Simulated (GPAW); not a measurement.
# Band structure of Li₂NH

Li₂NH, orthorhombic, space group Imm2 (No. 44), a = 3.546 Å, b = 5.415 Å and c = 3.455 Å. The bands below were computed with LDA in GPAW (a plane-wave cutoff of 600 eV). Dots are the computed points. Zero is the top of the valence band.

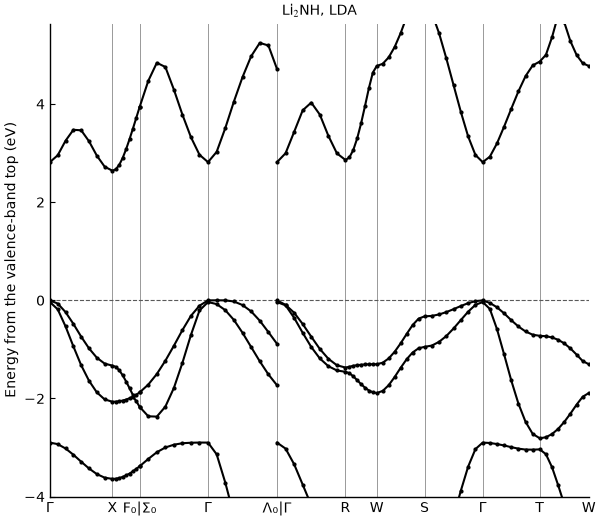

**Where on the path does the valence band peak?** Between Γ and Λ₀ (about 12 % of the way from Γ). Another maximum, at Γ, lies only 2 meV lower.

**Where does the lowest empty state lie?** At X.

**Is the gap on this path direct, and how large is it?** Indirect, 2.64 eV; the smallest vertical gap is 2.82 eV.

Gaps from LDA tend to fall short of measured ones, often by a third or more. The structure is taken as given: this run doesn't tell whether it is the form that the compound takes at room conditions.

Measured cost of this study's runs, whether or not they are used above (GPAW, LDA, Li2HN, 4 atoms, cutoff 600 eV), all on 4 MPI ranks of Arm Neoverse V2, shared host:

| run | k-mesh | wall time |
| --- | --- | --- |
| SCF | 10×10×10 | 11 s |
| bands | – | 5.6 s |

Each time is that of one step. Some steps read the files of earlier runs, which need not all be listed here.
